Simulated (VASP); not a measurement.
# Band structures of CdS, CdSe and CdTe

CdS, CdSe and CdTe in one structure type (F4̄3m), each computed with LDA in VASP. They differ in one element alone, S, Se and Te, which stand in one column of the periodic table. Each panel has its zero at its own valence-band top.

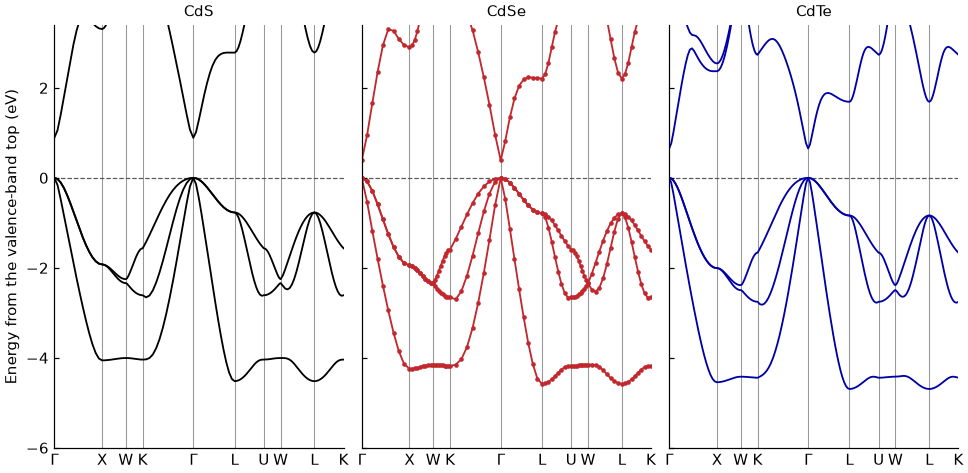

| compound | a (Å) | gap on the path (eV) | kind | valence top | conduction bottom |
| --- | --- | --- | --- | --- | --- |
| CdS | 5.83 | 0.89 | direct | Γ | Γ |
| CdSe | 6.05 | 0.39 | direct | Γ | Γ |
| CdTe | 6.41 | 0.65 | direct | Γ | Γ |

The gap doesn't follow the column: CdS has 0.89 eV, CdSe has 0.39 eV and CdTe has 0.65 eV. All three gaps are direct on this path. Spin–orbit coupling is left out, which matters most for the heaviest of them.

Measured cost of the runs behind these results (VASP, SCF and bands, LDA, 2 atoms), on shared hosts:

| formula | k-mesh | cutoff | hardware | wall time |
| --- | --- | --- | --- | --- |
| CdS | 7×7×7 | 400 eV | 2 MPI ranks of AMD EPYC 9R45 (Zen 5) | 22 s |
| CdSe | 6×6×6 | 350 eV | 4 MPI ranks of Intel Xeon Platinum 8259CL at 2.50GHz (Skylake/Cascade Lake) | 9.8 s |
| CdTe | 10×10×10 | 400 eV | 4 MPI ranks of Intel Xeon Platinum 8488C (Sapphire Rapids) | 45 s |
